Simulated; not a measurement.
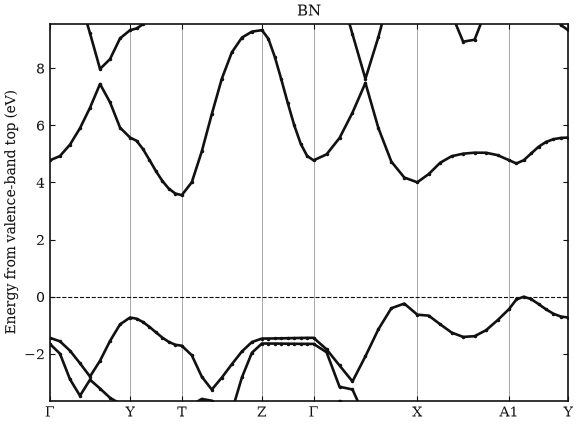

Band structure. Energies are counted from the top of the valence band. The path runs straight from each named point to the next.

System: BN, space group Fmm2 (No. 42), 2 atoms in the primitive cell, strain z of 0.04; a = 4.16 Å, b = 2.58 Å, c = 3.71 Å, α = 80.58°, β = 37.69°, γ = 61.73°.

Level of theory: PBE, all-electron LAPW, no spin polarisation, no spin-orbit coupling, 13×13×13 k mesh, Fermi-Dirac smearing of 0.05 eV.

Q: What does the band structure say about the gap?

A: A wide-gap semiconductor or insulator. The gap along this path is 3.56 eV and indirect, from the valence-band top between A1 and Y to the conduction-band bottom at T; the smallest direct gap is 4.42 eV, between Γ and X.

Q: How much do the top valence band and the lowest conduction band disperse along the path?

A: The top valence band spans 3.3 eV and the lowest conduction band 5.8 eV.

LDA, GGA and most meta-GGA functionals understate gaps. The cell is at −9 GPa in this functional. Most measured crystals of this composition in the Crystallography Open Database have another space group (No. 194). In reduced coordinates of the cell that was run, Y is (−0.5, −0.5, 0), T is (−1, −0.5, −0.5), Z is (−0.5, 0, −0.5), X is (0, −0.359, −0.359) and A1 is (−0.5, −0.705, −0.205).

The PBE band structure behind this (2 atoms in its input) took 56 s of wall time on one thread of Arm Neoverse V2, with a peak memory of 0.59 GiB. Launch command: `dft run input.yaml --threads 1 --pin off --max-ram 3072MiB --backend cpu --events-out ev --progress --plain --runs-dir out`. The host was shared with other jobs. The program was a development build.
